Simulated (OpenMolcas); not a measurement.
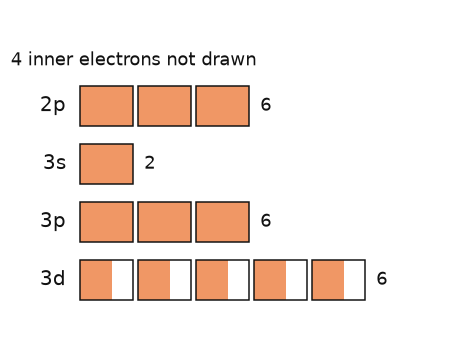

Fig. 1: The outer shells of the leading configuration of the lowest level: a box for each of the 2l + 1 orbitals, shaded by the share of the shell that is filled, with the electron count at the right.

# Multiconfigurational calculation for Fe²⁺ (part 1 of 2)

System: Fe²⁺, among 8 point charges of −1.6 e at 1.99 Å, cube (Oh), whose field is part of the energies.
Method: state-averaged CASSCF, active space 6 electrons in the shell 3d, basis ANO-RCC-VDZP, DKH2 scalar Hamiltonian, spin-orbit coupling by RASSI with atomic mean-field integrals (OpenMolcas).

### Output (extracts)
```
--- SEWARD ---
Basis set label: FE.ANO-RCC...5S4P2D1F.

      Electronic valence basis set:
      ------------------
      Associated Effective Charge  26.000000 au
      Associated Actual Charge     26.000000 au
      Nuclear Model: Point charge

      Shell  nPrim  nBasis  Cartesian Spherical Contaminant
         s      21       5        X
         p      15       4        X
         d      10       2                 X
         f       6       1                 X
                  Relativistic Douglas-Kroll-Hess integrals:
                    - DKH order of Hamiltonian: 2
                    - DKH order of Properties : 0
                  Atomic mean-field integrals
--- RASSCF ---
Wave function specifications:
      -----------------------------

      Number of closed shell electrons          18
      Number of electrons in active shells       6
      Max number of holes in RAS1 space          0
      Max nr of electrons in RAS3 space          0
      Number of inactive orbitals                9
      Number of active orbitals                  5
      Number of secondary orbitals              20
      Spin quantum number                      2.0
      State symmetry                             1
Orbital specifications:
      -----------------------

      Symmetry species                           1   2
                                                ag  au
      Frozen orbitals                            0   0
      Inactive orbitals                          3   6
      Active orbitals                            5   0
      RAS1 orbitals                              0   0
      RAS2 orbitals                              5   0
      RAS3 orbitals                              0   0
      Secondary orbitals                         7  13
      Deleted orbitals                           0   0
      Number of basis functions                 15  19
      Number of CSFs                             5
      Number of root(s) required                 5
      Iter CI   SX   CI       RASSCF       Energy    max ROT     max BLB   max BLB  Level Ln srch  Step   QN
          iter iter root      energy       change     param      element    value   shift minimum  type update
 Nr of preliminary CI iterations:   1
      Total energies have been shifted. Add                -1000.00 au
        1   1    5    0  -277.29497769    0.00E+00   6.50E-02    5  12 1  1.60E-01*  0.67   0.00    SX    NO
        2   1    5    0  -277.32829764   -3.33E-02*  1.92E-02    5  11 2  1.08E-01*  0.81   0.00    SX    NO
        3   1    5    0  -277.33293270   -4.64E-03* -8.73E-03    5  12 1  2.14E-02*  0.76   0.00    SX    NO
        4   1    5    0  -277.33351285   -5.80E-04* -3.32E-03    6  12 2  1.15E-02*  0.78   0.00    SX    NO
        5   1    4    0  -277.33360683   -9.40E-05* -1.34E-03    4  11 1  3.41E-03*  0.77   0.97    QN   YES
        6   1    4    0  -277.33362735   -2.05E-05* -7.96E-04    4  11 1  1.16E-03*  0.78   1.59    LS   YES
        7   1    4    0  -277.33363067   -3.32E-06*  2.19E-04    6  13 1 -4.54E-04*  0.78   1.00    QN   YES
        8   1    4    0  -277.33363102   -3.48E-07*  1.15E-04    6  12 2 -2.04E-04*  0.78   1.53    LS   YES
        9   1    4    0  -277.33363107   -4.71E-08*  1.34E-05    6  12 2 -1.26E-04*  0.78   1.00    QN   YES
       10   1    3    0  -277.33363107   -8.56E-09  -2.15E-06    6   9 2  1.42E-05   0.78   1.08    QN   YES
      Convergence after 10 iterations
       11   1    3    0  -277.33363107   -1.11E-10  -2.15E-06    6   9 2  2.34E-06   0.78   1.08    QN   YES
      Natural orbitals and occupation numbers for root  1
      sym 1:   1.000000   1.000000   2.000000   1.000000   1.000000
      Natural orbitals and occupation numbers for root  2
      sym 1:   1.000000   1.000000   1.000000   2.000000   1.000000
      Natural orbitals and occupation numbers for root  3
      sym 1:   1.000000   2.000000   1.000000   1.000000   1.000000
::    RASSCF root number  1 Total energy:  -1277.34764323
::    RASSCF root number  2 Total energy:  -1277.34764323
::    RASSCF root number  3 Total energy:  -1277.32428964
::    RASSCF root number  4 Total energy:  -1277.32428964
::    RASSCF root number  5 Total energy:  -1277.32428964
--- RASSCF ---
Wave function specifications:
      -----------------------------

      Number of closed shell electrons          18
      Number of electrons in active shells       6
      Max number of holes in RAS1 space          0
      Max nr of electrons in RAS3 space          0
      Number of inactive orbitals                9
      Number of active orbitals                  5
      Number of secondary orbitals              20
      Spin quantum number                      1.0
      State symmetry                             1
Orbital specifications:
      -----------------------

      Symmetry species                           1   2
                                                ag  au
      Frozen orbitals                            0   0
      Inactive orbitals                          3   6
      Active orbitals                            5   0
      RAS1 orbitals                              0   0
      RAS2 orbitals                              5   0
      RAS3 orbitals                              0   0
      Secondary orbitals                         7  13
      Deleted orbitals                           0   0
      Number of basis functions                 15  19
      Number of CSFs                            45
      Number of root(s) required                45
      Iter CI   SX   CI       RASSCF       Energy    max ROT     max BLB   max BLB  Level Ln srch  Step   QN
          iter iter root      energy       change     param      element    value   shift minimum  type update
 Nr of preliminary CI iterations:   1
      Total energies have been shifted. Add                -1000.00 au
        1   1    3    0  -277.17937127    0.00E+00  -8.24E-03    4  11 1 -2.02E-02*  0.77   0.00    SX    NO
        2   1    5    0  -277.18011813   -7.47E-04* -1.41E-03    6  10 2 -1.60E-02*  0.76   0.00    SX    NO
        3   1    5    0  -277.18020653   -8.84E-05* -9.86E-04    4  11 1 -2.41E-03*  0.76   0.00    SX    NO
        4   1    4    0  -277.18021738   -1.08E-05*  1.64E-04    6  10 2 -1.88E-03*  0.76   0.00    SX    NO
        5   1    4    0  -277.18021871   -1.34E-06*  1.10E-04    4  11 1 -2.97E-04*  0.76   0.95    QN   YES
        6   1    4    0  -277.18021890   -1.84E-07* -2.25E-05    4  11 1 -4.78E-05   0.76   1.20    QN   YES
        7   1    3    0  -277.18021890   -5.57E-09  -4.20E-07    6   7 2  2.82E-06   0.76   1.00    QN   YES
      Convergence after  7 iterations
        8   1    3    0  -277.18021890   -8.19E-12  -4.20E-07    6   7 2  7.26E-07   0.76   1.00    QN   YES
      Natural orbitals and occupation numbers for root  1
      sym 1:   0.284678   0.988416   1.908420   1.800339   1.018148
      Natural orbitals and occupation numbers for root  2
      sym 1:   0.283647   0.989612   1.802691   1.906954   1.017095
      Natural orbitals and occupation numbers for root  3
      sym 1:   1.002293   0.300176   1.918568   1.778678   1.000285
::    RASSCF root number  1 Total energy:  -1277.25364656
::    RASSCF root number  2 Total energy:  -1277.25364656
::    RASSCF root number  3 Total energy:  -1277.25364656
::    RASSCF root number  4 Total energy:  -1277.24399743
::    RASSCF root number  5 Total energy:  -1277.24399743
::    RASSCF root number  6 Total energy:  -1277.23536060
::    RASSCF root number  7 Total energy:  -1277.23536060
::    RASSCF root number  8 Total energy:  -1277.23536060
::    RASSCF root number  9 Total energy:  -1277.23493000
::    RASSCF root number 10 Total energy:  -1277.23493000
::    RASSCF root number 11 Total energy:  -1277.23493000
::    RASSCF root number 12 Total energy:  -1277.22623941
::    RASSCF root number 13 Total energy:  -1277.22211777
::    RASSCF root number 14 Total energy:  -1277.22211777
::    RASSCF root number 15 Total energy:  -1277.22211777
::    RASSCF root number 16 Total energy:  -1277.21863217
::    RASSCF root number 17 Total energy:  -1277.21623833
::    RASSCF root number 18 Total energy:  -1277.21623833
::    RASSCF root number 19 Total energy:  -1277.21623833
::    RASSCF root number 20 Total energy:  -1277.21011736
::    RASSCF root number 21 Total energy:  -1277.21011736
::    RASSCF root number 22 Total energy:  -1277.20822661
::    RASSCF root number 23 Total energy:  -1277.20822661
::    RASSCF root number 24 Total energy:  -1277.20822661
::    RASSCF root number 25 Total energy:  -1277.19955128
::    RASSCF root number 26 Total energy:  -1277.19955128
::    RASSCF root number 27 Total energy:  -1277.19955128
::    RASSCF root number 28 Total energy:  -1277.19601300
::    RASSCF root number 29 Total energy:  -1277.19601300
::    RASSCF root number 30 Total energy:  -1277.19601300
--- RASSCF ---
Wave function specifications:
      -----------------------------

      Number of closed shell electrons          18
      Number of electrons in active shells       6
      Max number of holes in RAS1 space          0
      Max nr of electrons in RAS3 space          0
      Number of inactive orbitals                9
      Number of active orbitals                  5
      Number of secondary orbitals              20
      Spin quantum number                      0.0
      State symmetry                             1
Orbital specifications:
      -----------------------

      Symmetry species                           1   2
                                                ag  au
      Frozen orbitals                            0   0
      Inactive orbitals                          3   6
      Active orbitals                            5   0
      RAS1 orbitals                              0   0
      RAS2 orbitals                              5   0
      RAS3 orbitals                              0   0
      Secondary orbitals                         7  13
      Deleted orbitals                           0   0
      Number of basis functions                 15  19
      Number of CSFs                            50
      Number of root(s) required                50
      Iter CI   SX   CI       RASSCF       Energy    max ROT     max BLB   max BLB  Level Ln srch  Step   QN
          iter iter root      energy       change     param      element    value   shift minimum  type update
 Nr of preliminary CI iterations:   1
      Total energies have been shifted. Add                -1000.00 au
        1   1    3    0  -277.10393441    0.00E+00   3.97E-03    4  11 1 -9.72E-03*  0.76   0.00    SX    NO
        2   1    5    0  -277.10411824   -1.84E-04* -7.07E-04    6  10 2 -8.05E-03*  0.75   0.00    SX    NO
        3   1    4    0  -277.10414035   -2.21E-05* -4.89E-04    4  11 1 -1.20E-03*  0.75   0.00    SX    NO
        4   1    4    0  -277.10414309   -2.74E-06* -8.39E-05    6  10 2 -9.62E-04*  0.75   0.00    SX    NO
        5   1    4    0  -277.10414343   -3.41E-07*  5.31E-05    4  11 1 -1.51E-04*  0.75   0.91    QN   YES
        6   1    4    0  -277.10414347   -4.71E-08* -1.29E-05    4  11 1 -2.68E-05   0.75   1.22    QN   YES
        7   1    3    0  -277.10414348   -1.85E-09  -4.91E-07    6   7 2  1.51E-06   0.75   1.01    QN   YES
      Convergence after  7 iterations
        8   1    3    0  -277.10414348   -4.55E-12  -4.91E-07    6  13 1  5.97E-07   0.75   1.01    QN   YES
      Natural orbitals and occupation numbers for root  1
      sym 1:   0.371875   1.010217   1.727829   1.001022   1.889057
      Natural orbitals and occupation numbers for root  2
      sym 1:   0.371667   0.999828   1.889050   1.728026   1.011429
      Natural orbitals and occupation numbers for root  3
      sym 1:   0.375682   1.006068   1.724360   1.889163   1.004726
::    RASSCF root number  1 Total energy:  -1277.20200852
::    RASSCF root number  2 Total energy:  -1277.20200852
::    RASSCF root number  3 Total energy:  -1277.20200852
::    RASSCF root number  4 Total energy:  -1277.20150766
::    RASSCF root number  5 Total energy:  -1277.20150766
::    RASSCF root number  6 Total energy:  -1277.19248849
::    RASSCF root number  7 Total energy:  -1277.18944330
::    RASSCF root number  8 Total energy:  -1277.18944330
::    RASSCF root number  9 Total energy:  -1277.18944330
::    RASSCF root number 10 Total energy:  -1277.18867095
::    RASSCF root number 11 Total energy:  -1277.18562140
::    RASSCF root number 12 Total energy:  -1277.18562140
::    RASSCF root number 13 Total energy:  -1277.18562140
::    RASSCF root number 14 Total energy:  -1277.17476844
::    RASSCF root number 15 Total energy:  -1277.17476844
::    RASSCF root number 16 Total energy:  -1277.17476844
::    RASSCF root number 17 Total energy:  -1277.17167399
::    RASSCF root number 18 Total energy:  -1277.17167398
::    RASSCF root number 19 Total energy:  -1277.15916279
::    RASSCF root number 20 Total energy:  -1277.15643439
::    RASSCF root number 21 Total energy:  -1277.15643439
::    RASSCF root number 22 Total energy:  -1277.15643439
::    RASSCF root number 23 Total energy:  -1277.14789433
::    RASSCF root number 24 Total energy:  -1277.14789433
::    RASSCF root number 25 Total energy:  -1277.13221517
::    RASSCF root number 26 Total energy:  -1277.12922476
::    RASSCF root number 27 Total energy:  -1277.12922476
::    RASSCF root number 28 Total energy:  -1277.12922476
::    RASSCF root number 29 Total energy:  -1277.10683774
::    RASSCF root number 30 Total energy:  -1277.10683774
```

(Continued in part 2.) Outcome of the run: converged.

The OpenMolcas run behind this took 17 s of wall time on one thread (processor not recorded).
